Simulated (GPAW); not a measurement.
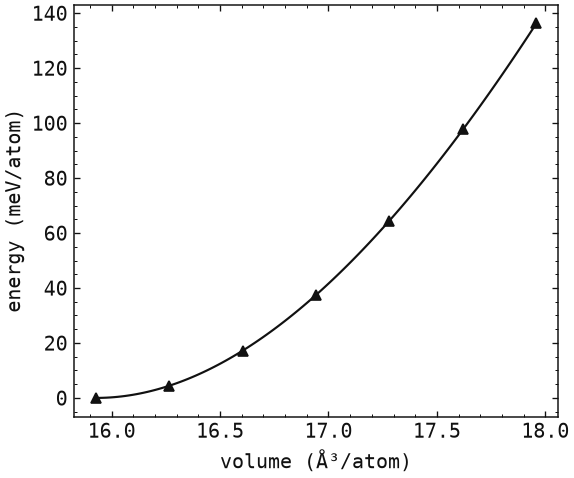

The plot gives the computed energy against volume for Ta₃Cu, space group I4/mmm (No. 139).

Cell as given: a = 5.076 Å, b = 5.076 Å, c = 5.076 Å, α = 133.43°, β = 133.43°, γ = 67.98°; 4 atoms.

How it was computed, with GPAW 26.7.0: PAW DFT in plane waves, on a grid or in atomic orbitals, no spin polarisation; energies at scaled volumes of the given cell, shape and fractions fixed, counted from the fit's minimum, third-order Birch-Murnaghan fit. Level: LDA.

k mesh 6×6×6; occupations Fermi–Dirac; smearing width 0.05 eV; potentials GPAW PAW data sets (gpaw data 1.2.1); wave cutoff 600 eV; program settings basis pw.

Q: How stiff is the solid, and where is its volume at rest?

A: A third-order Birch–Murnaghan fit gives V0 = 15.93 Å³/atom, B0 = 206 GPa and B′ = 4.0.

Note: coarse k mesh; the fit and the printed pressures don't fully agree, or the minimum lies near the end of the range; shape and atomic fractions are frozen while scaling, which makes layered, chain and framework solids too stiff.

The computed values:

```csv
volume (Å³/atom),energy (meV/atom)
15.93,0
16.26,4
16.60,17
16.94,37
17.28,65
17.62,98
17.96,136
```

The LDA equation of state behind this (4 atoms in its input) needed 13 min of wall time on one thread of Arm Neoverse V2. The host was shared, so the time is rough.
